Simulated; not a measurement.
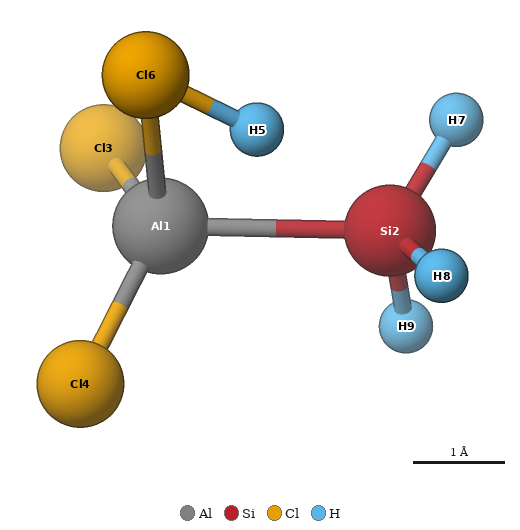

Figure 1. The structure as given in the input (ball-and-stick view, seen at a tilt; atoms are numbered from 1 in the order of the input). Sticks mark near contacts. Bond lengths as drawn: Al–Cl 2.09 to 2.37 Å, Al–Si 2.53 Å, Cl–H 1.45 Å and H–Si 1.49 Å.

## Run report: AlSiH4Cl3, single-point calculation

System: AlSiH4Cl3.
Method: RKS PBE0-D4/def2-TZVPP.

The geometry is a transition state. The reaction was set up to form Al1–Cl6 and Si2–H5 and to break Al1–Si2 and H5–Cl6 (atoms counted from 1 in the order of the input); sticks are drawn by distance alone. The geometry comes from this level: PBE0-D4/def2-TZVP.

## Input file
```yaml
crystal:
  periodic: [false, false, false]
  atoms:
    - {symbol: Al, position_ang: [-1.213532, 0.217438, -0.240090]}
    - {symbol: Si, position_ang: [1.169334, -0.622581, -0.034572]}
    - {symbol: Cl, position_ang: [-1.637478, 0.916345, -2.161596]}
    - {symbol: Cl, position_ang: [-2.565689, -0.985591, 0.801339]}
    - {symbol: H, position_ang: [0.200425, 1.061170, 0.745398]}
    - {symbol: Cl, position_ang: [-0.736227, 2.103190, 1.120865]}
    - {symbol: H, position_ang: [2.227543, 0.200165, -0.676729]}
    - {symbol: H, position_ang: [1.620038, -1.053577, 1.314748]}
    - {symbol: H, position_ang: [0.935684, -1.836559, -0.869361]}
basis:
  gaussian: {orbitals: def2-TZVPP}
hamiltonian: {xc: pbe0, dispersion: d4}
output: {orbitals: {seedname: orbitals}}
```

Hardware: 8 threads of Oxide Virtual Turin-like, 27 GiB of memory available, shared host.

Run as:
```bash
dft run in.yaml --threads 8 --pin off --events-out ev --progress --plain --max-ram 19148MiB
```

## Output
```
Functional definition: PBE0
  name "PBE0"
  cite "Adamo & Barone, J. Chem. Phys. 110, 6158 (1999) doi:10.1063/1.478522"
  cite "Perdew, Burke & Ernzerhof, Phys. Rev. Lett. 77, 3865 (1996) doi:10.1103/PhysRevLett.77.3865"
  parent pbe
  parameter a = 0.25
  parameter kappa = 0.804
  parameter beta = 0.06672455060314922
  exchange = (1 - a)*pbe_x(kappa = kappa, mu = beta*pi^2/3) + a*exact_x
  correlation = pbe_c(beta = beta)
1802 factors; their error is unknown
mean field evaluation 1: about -52093.0427 eV, gradient 2.0e1 eV
mean field evaluation 2: about -52093.3751 eV, gradient 1.9e1 eV
mean field evaluation 4: about -52094.1234 eV, gradient 1.0e0 eV
mean field evaluation 8: about -52094.2484 eV, gradient 1.9e-1 eV
mean field evaluation 16: about -52094.2484 eV, gradient 4.4e-5 eV
mean field -52094.24841529 eV, -1914.4283185120 hartree, gradient 4.4e-5 eV, S^2 0.000000; 0 other end points of the search recorded, 0 dependent functions left out
reference -52094.24845203 eV, -1914.4283198623 hartree; 41, 41 occupied and 225, 225 virtual orbitals, 1802 factors
Total energy: -52094.51571924 eV, -1914.4381417509 hartree
```

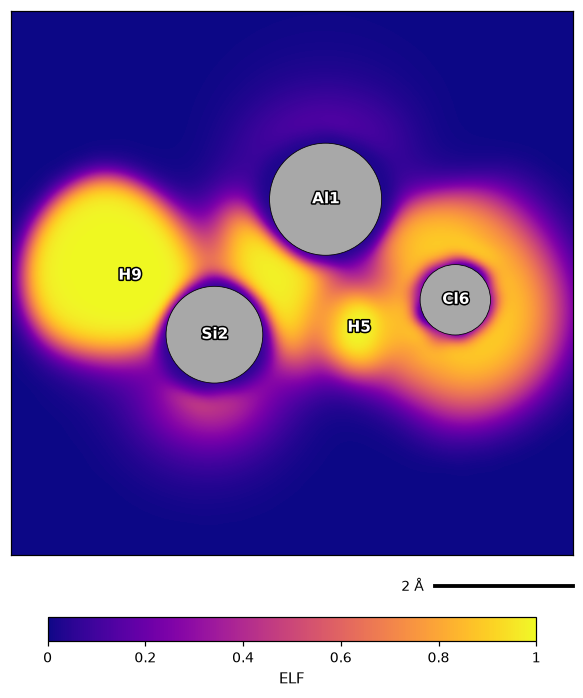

Figure 2. ELF on the plane of atoms Al1, Cl6 and H5. Grey discs, where drawn, cover atomic cores. The section cuts through Al, Si, H and Cl sites. Al–Cl (2.37 Å): the ELF peaks at about 0.85 in the valence shell of Cl, 0.8 Å from its nucleus, and is about 0.70 at the midpoint. Si–H (1.49 Å): the ELF climbs to about 1 towards the hydrogen.

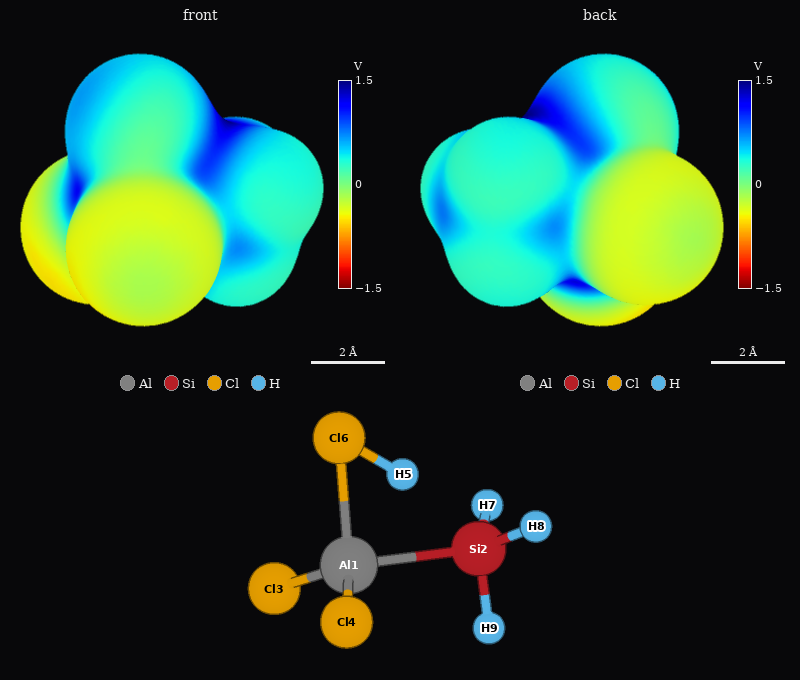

Figure 3. The molecular electrostatic potential painted on the density surface at 0.001 e/bohr³, seen at a tilt and from behind; the colour scale runs from red (negative) to blue (positive). The bare structure is drawn below in the same view. A positive charge is drawn to the negative regions and a negative charge to the positive ones.

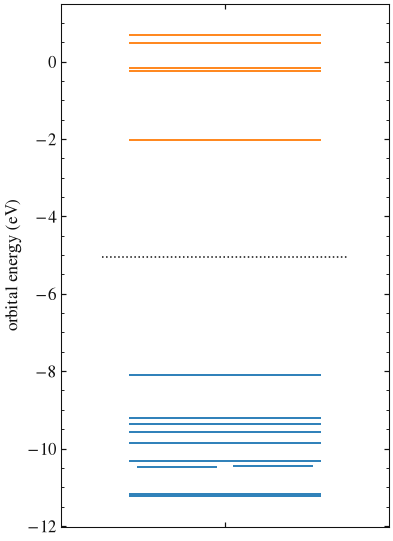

Figure 4. Orbital energies near the frontier; the dotted line parts filled from empty levels, and levels within 0.02 eV of each other stand side by side. Highest filled −8.09 eV, lowest empty −2.02 eV, 6.07 eV apart.

## Key numbers

| quantity | value |
| --- | --- |
| outcome | converged |
| total energy | −52094.5157 eV |
| mean-field energy | −52094.2485 eV |
| dispersion energy | −0.2673 eV |
| SCF solution under orbital rotations | stable |
| HOMO | −8.09 eV |
| LUMO | −2.02 eV |
| wall time | 2.4 s (CPU time 13 s) |
| peak memory | 0.99 GiB |
